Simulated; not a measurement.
HfN: single-point calculation

The run: single-point calculation of HfN (P6₃/mmc, 4 atoms in the cell). Method and program: DFT r2SCAN, scalar-relativistic, plane waves, PAW, no spin polarisation.

The structure derives from a Materials Project entry. Figures and captions count atoms from 1; the log counts them from 0 in places.

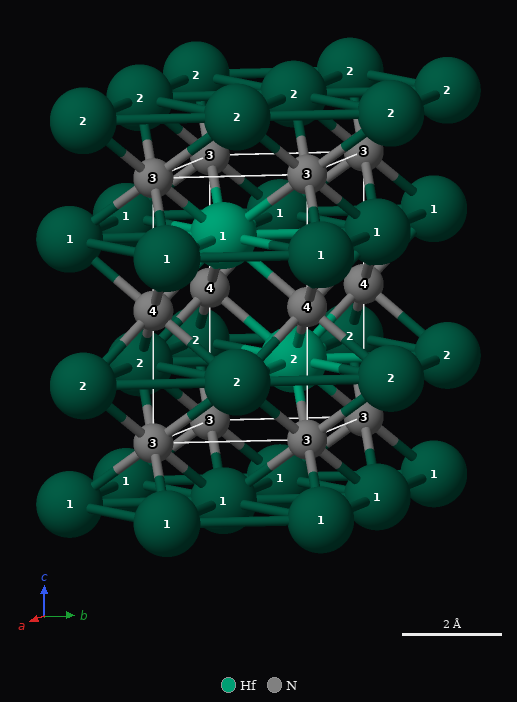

**Figure 1.** The structure (ball-and-stick view of the cell of the calculation, seen slightly off an axis; neighbours outside the cell are drawn fainter; atoms are numbered from 1 in the order of the input). An atom can appear more than once, as a periodic image.

### The input
```yaml
crystal:
  lattice:
    - [3.144301083, 0.0, 0.0]
    - [-1.5721505415, 2.723044615, 0.0]
    - [0.0, 0.0, 5.4252449671]
  atoms:
    - { symbol: Hf, position: [0.6666666667, 0.3333333333, 0.75] }
    - { symbol: Hf, position: [0.3333333333, 0.6666666667, 0.25] }
    - { symbol: "N", position: [0.0, 0.0, 0.0] }
    - { symbol: "N", position: [0.0, 0.0, 0.5] }
basis:
  ecutwfc: 500
kpoints:
  mp_grid: { grid: [12, 12, 6] }
hamiltonian:
  xc: r2scan
scf:
  occupations: { method: gaussian, width: 0.15 }
output:
  forces: true
  stress: true
  eigenvalues: true
  write_density: true
  write_potential: true
  elf: true
  volumetric_format: npy
```

Hardware: 2 threads of Intel Xeon @ 2.90GHz (Ice Lake), 32 GiB of memory available, shared host.

Run as:
```bash
dft run input.yaml --threads 2 --pin off --max-ram 5120MiB --backend cpu --events-out ev --progress --plain --runs-dir out
```

### What the program printed
```
Engine: dft, x86_64-unknown-linux-gnu
Pseudopotentials: kind: paw
Pseudopotential: Hf, paw, valence charge 26, recommended cutoff 500 eV (meta_gga), Hf.paw
Pseudopotential: N, paw, valence charge 5, recommended cutoff 500 eV (meta_gga), N.paw
Functional definition: r2SCAN
  parameter k0 = 0.174
  parameter k1 = 0.065
  parameter a1 = 4.9479
  exchange = r2scan_x(k0 = k0, k1 = k1, a1 = a1)
  correlation = r2scan_c
Crystal: 4 atoms, lattice volume = 46.451 Å³
Basis set: ecut = 500 eV, 1159 PW (Γ), exchange–correlation on 96×96×160 points (64 copies of the dense FFT grid, shifted against one another)
Bands: 38, of which v1, the nominal top of the filled ones, is band 31 counted from 1 (30 counted from 0)
Symmetry: 24 space group operations
Space group: P63/mmc (ITA 194), of the structure as read, at distance tolerance 3.6e-5 Å
k-points: 76 of 864
Non-local potential: Hf, projectors of the file, l = 0: 3, l = 1: 2, l = 2: 2, l = 3: 3
Non-local potential: N, projectors of the file, l = 0: 2, l = 1: 2, l = 2: 1
PAW form: soft (Blöchl's): semilocal exchange-correlation on the pseudo side does not see the compensation charge
PAW frozen core: Hf, regenerated for the run's functional (the file was generated under x = pbe(κ = 0.804, μ = 0.2195149727645171), c = pbe(β = 0.06672455060314922))
PAW frozen core: N, regenerated for the run's functional (the file was generated under x = pbe(κ = 0.804, μ = 0.2195149727645171), c = pbe(β = 0.06672455060314922))
PAW one-centre angular grid: Hf, 974 points (default); XC on 160 Gauss nodes
PAW one-centre angular grid: N, 302 points (default); XC on 160 Gauss nodes
Initial density: superposition of atomic densities (neutral atoms: chi_scale 0, normalization atom), corrected by the library's trained network
Initial wavefunctions: pseudopotential atomic-orbital guess
Functional: x = r2scan, c = r2scan; τ floored in thin density (d = 2e-4 eV/Å³)
SCF iter   1: F=—  HF=-32243.108025 eV  |F-HF|=—  |Δ(HF+E_count)|=         —  Δρ=1.37e-2  dr2=7.28e-2  dr2_τ=2.88e-1  ethr=1.77e-3  ⟨swp⟩=5.0  Hψ=9302  notcnv=0  defer=6
preconditioner: auto → Kerker (q_TF=auto, 2.863 Å⁻¹)  [metal: Δε(μ)=0.046 eV  Ē_g=19.332 eV  σ=0.150 eV  W_gap=0.17  n_scr=22 (ndim 8)  ℏωp=41.5 eV  f_vac=0.000  D(μ)=0.76/eV (n_scr^D=2)]
SCF iter   2: F=—  HF=-32243.227061 eV  |F-HF|=—  |Δ(HF+E_count)|=   1.19e-1  Δρ=8.26e-3  dr2=3.30e-2  dr2_τ=2.11e-3  ethr=1.17e-4  ⟨swp⟩=2.0  Hψ=6247  notcnv=0  defer=133
SCF iter   3: F=—  HF=-32243.222792 eV  |F-HF|=—  |Δ(HF+E_count)|=   4.27e-3  Δρ=5.14e-3  dr2=9.14e-3  dr2_τ=8.53e-4  ethr=5.32e-5  ⟨swp⟩=2.1  Hψ=4272  notcnv=0  defer=133
SCF iter   4: F=—  HF=-32243.222569 eV  |F-HF|=—  |Δ(HF+E_count)|=   2.22e-4  Δρ=1.77e-3  dr2=1.27e-3  dr2_τ=7.66e-5  ethr=1.47e-5  ⟨swp⟩=1.9  Hψ=3198  notcnv=0  defer=133
SCF iter   5: F=—  HF=-32243.222590 eV  |F-HF|=—  |Δ(HF+E_count)|=   2.04e-5  Δρ=3.72e-4  dr2=8.31e-5  dr2_τ=2.12e-6  ethr=2.05e-6  ⟨swp⟩=2.0  Hψ=4484  notcnv=0  defer=133
SCF iter   6: F=—  HF=-32243.222608 eV  |F-HF|=—  |Δ(HF+E_count)|=   1.85e-5  Δρ=9.02e-5  dr2=3.76e-6  dr2_τ=4.31e-7  ethr=1.34e-7  ⟨swp⟩=2.0  Hψ=4977  notcnv=0  defer=133
SCF iter   7: F=—  HF=-32243.222609 eV  |F-HF|=—  |Δ(HF+E_count)|=   1.31e-6  Δρ=2.17e-5  dr2=1.77e-7  dr2_τ=1.54e-8  ethr=6.07e-9  ⟨swp⟩=2.0  Hψ=4563  notcnv=0  defer=133
SCF iter   8: F=-32243.222609 eV  HF=-32243.222609 eV  |F-HF|=4.85e-9  |Δ(HF+E_count)|=   3.01e-9  Δρ=6.07e-6  dr2=2.07e-8  dr2_τ=1.14e-9  ethr=1.61e-10  ⟨swp⟩=12.6  Hψ=20385  notcnv=0
SCF 1 converged in 8 iterations: F = -32243.222609 eV  dr2 = 2.07e-8
  Residual-converged pass: ⟨swp⟩=1.0  Hψ=3194  notcnv=0  max |occ|·‖R‖ = 7.0e-9 eV (tolerance 1.0e-8 eV)  dr2=2.07e-8  dr2_τ=1.14e-9  dr2_onsite=1.51e-9  max |Δocc| = 4.8e-11
  greatest PAW one-centre occupation: 0.998 electrons in one spin orbital (limit 2), on the Hf atom at site 1 (counted from 0), in its partial waves of l = 3
SCF converged after 8 iterations
Free energy (F): -32243.222609 eV
Harris-Foulkes:  -32243.222609 eV  (|F-HF|=4.85e-9)
Internal energy: -32243.214201 eV  (E = F + TS)
E sigma→0 (E₀):  -32243.218405 eV
Entropy (-TS):   -0.008408 eV (-2.102 meV/atom)
Fermi energy:    23.220816 eV
--- Per-component energies (eV) ---
  E_band       = 310.919388
  E_kinetic    = 1115.028766
  E_local      = -9491.840723  (includes V_loc(G=0)·N_el)
  E_nonlocal   = -2406.449406
  E_hartree    = 4505.692553
  E_xc         = -689.399680
  E_vxc        = -760.088884  (∫ρ·V_xc dr)
  E_paw        = -14161.667926  (= ΣΔE_a)
  E_vpaw       = 2804.493603  (= ΣTr[D̂ρ^β])
  E_aug_tail   = 0.000034  (compensation charges beyond the density's cutoff)
  E_vtau       = 38.400827  (kinetic-family band-sum trace: ∫τ·v_τ [+ j·A + Jᵃ·Aᵃ] dr)
  E_ewald      = -11115.161733
  E_core_change = 0.583914  (= ΣΔE_core)
  E_smearing   = -0.008408  (= −TS)
  E_closure    = 0.000000  (closes the sum)
  Σ components = -32243.222609   (vs F -32243.222609, Δ=0.00e0)
--- Forces (eV/Å), atoms counted from 1 ---
  atom   1  Hf    -0.00000000    -0.00000000     0.00000000
  atom   2  Hf     0.00000000     0.00000000    -0.00000000
  atom   3  N      0.00000000    -0.00000000    -0.00000000
  atom   4  N      0.00000000    -0.00000000     0.00000000
  max |Σ_I F_I| component: 1.85e-17 eV/Å
--- Stress (GPa, compression-positive) ---
       -0.111709      -0.000000      -0.000000
        0.000000      -0.111709       0.000000
       -0.000000       0.000000       0.339009
  P = ⅓ Tr σ = 0.0385 GPa (0.385 kbar)
--- Band table (eV; the first three rows and the last of 76) ---
  k-point 0: bands = ["-40.9988", "-40.9507", "-9.6803", "-8.8304", "-8.7281", "-8.7281", "-8.6725", "-8.6725", "5.0908", "7.8836", "10.5903", "10.5986", "10.6050", "10.6050", "10.6579", "10.6681", "10.6681", "10.6690", "10.6690", "10.6854", "10.6854", "10.7407", "10.7426", "10.7551", "14.3925", "18.2628", "18.2628", "19.4722", "19.4722", "21.3438", "22.8399", "24.1397", "24.1397", "24.4558", "25.3171", "25.3171", "25.3560", "29.1210"]
  k-point 1: bands = ["-40.9956", "-40.9539", "-9.6277", "-8.8923", "-8.7244", "-8.7244", "-8.6762", "-8.6762", "5.2465", "7.6375", "10.5939", "10.6049", "10.6056", "10.6056", "10.6552", "10.6552", "10.6584", "10.6734", "10.6734", "10.6943", "10.6943", "10.7322", "10.7408", "10.7425", "14.7677", "18.2972", "18.2972", "19.3151", "19.3151", "20.2655", "23.6288", "24.4824", "24.4824", "24.7840", "25.3974", "25.5649", "25.5649", "28.7885"]
  k-point 2: bands = ["-40.9868", "-40.9628", "-9.4813", "-9.0575", "-8.7142", "-8.7142", "-8.6864", "-8.6864", "5.6842", "7.0363", "10.6041", "10.6096", "10.6096", "10.6156", "10.6356", "10.6356", "10.6597", "10.6852", "10.6852", "10.6918", "10.6999", "10.6999", "10.7411", "10.7421", "15.7466", "18.4163", "18.4163", "18.6516", "18.9753", "18.9753", "24.5354", "25.3428", "25.3428", "25.4448", "25.5467", "26.2161", "26.2161", "27.8383"]
  k-point 75: bands = ["-40.9171", "-40.9171", "-9.3478", "-9.3478", "-9.3084", "-9.3084", "-8.9064", "-8.9064", "7.0844", "7.0844", "10.6470", "10.6470", "10.6508", "10.6508", "10.6608", "10.6608", "10.6727", "10.6727", "10.6759", "10.6759", "10.7123", "10.7123", "10.7482", "10.7482", "15.8108", "15.8108", "18.0383", "18.0383", "18.5586", "18.5586", "23.7735", "23.7735", "26.4579", "26.4579", "29.3583", "29.3583", "29.5499", "29.5499"]
```

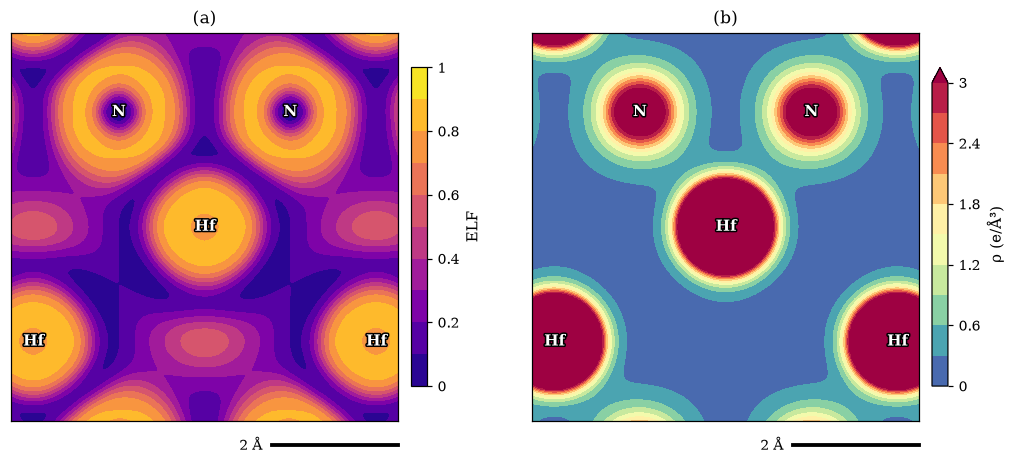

**Figure 2.** (a) ELF; (b) valence electron density on the (110) plane of the conventional cell. Hf–N (2.27 Å): ρ at the midpoint is about 0.51 e/Å³; the ELF is about 0.15 at the midpoint; no shared pair; the contact is polar. Away from the nuclei the density in this plane falls to 0.14 e/Å³ at its lowest. The ELF has a maximum of about 0.55 in the space between the atoms. The strong features right at Hf lie inside the PAW spheres (semicore, d or f shells) and say nothing about bonding. In a PAW calculation such maps are meaningful between the atoms, not at the nuclei.

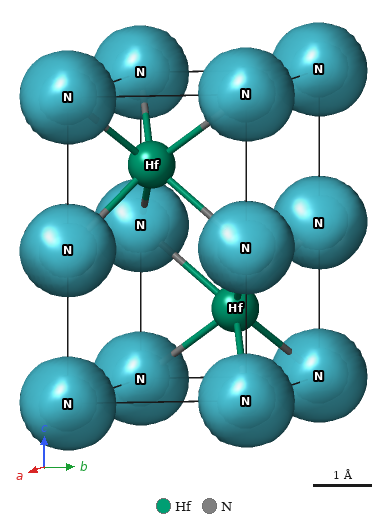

**Figure 3.** Isosurface of the electron localisation function at 0.75 (cyan), seen slightly off an axis. Core shells and regions of very low density are left out. Sticks mark near contacts. The outline is the cell set on symmetry axes. Profiles from the grid: Hf–N (2.27 Å): the ELF is about 0.15 at the midpoint; no shared pair; the contact is polar. Hf–Hf (3.14 Å): the ELF is about 0.15 at the midpoint; no localised pair between them.

### Key numbers

- outcome: converged
- space group (tolerance 0.01 Å): P6₃/mmc (194)
- electrons treated: 62
- free energy: −32243.2226 eV
- Fermi energy: 23.221 eV
- gap on the k-point mesh: none (metallic)
- pressure: 0.04 GPa
- largest force (length of the vector): under 0.001 eV/Å
- wall time: 6.3 s (CPU time 12 s)
- peak memory: 0.59 GiB

### Remarks

Spin–orbit coupling is left out, which matters for Hf.
